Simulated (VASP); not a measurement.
# Atomic motion in the optical modes of BaNi₂As₂

BaNi₂As₂, tetragonal, space group I4/mmm (No. 139). Drawn are three of the zone-centre modes. The arrows give direction and relative size of each atom's displacement. Modes computed with LDA in VASP, at the computed lattice constants.

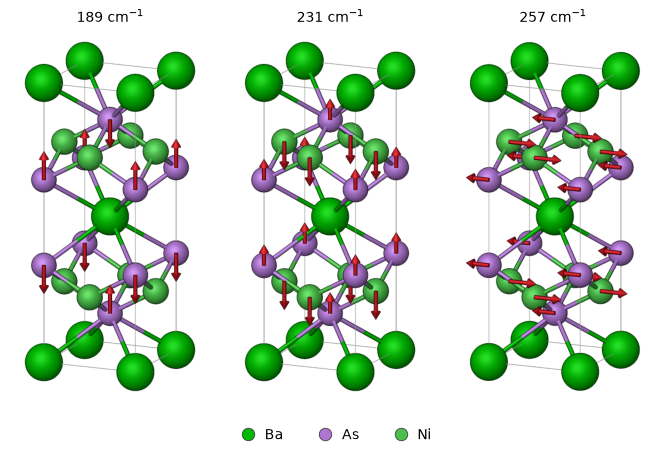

- The mode at 189 cm⁻¹: the Ba atom and the Ni atoms stay at rest and the As atoms move.
- The mode at 231 cm⁻¹: Ni has 59 % of the kinetic energy.
- The mode at 257 cm⁻¹ is twofold, so the motion can also point elsewhere; in it Ni has 52 % of the kinetic energy.

The run is spin-polarised.

Cost of the run (VASP, finite displacements, LDA, spin-polarised, BaNi2As2, 5 atoms, k-mesh 10×10×10, cutoff 450 eV): 21 min of wall time on 8 MPI ranks of Intel Xeon Platinum 8488C (Sapphire Rapids), shared host.
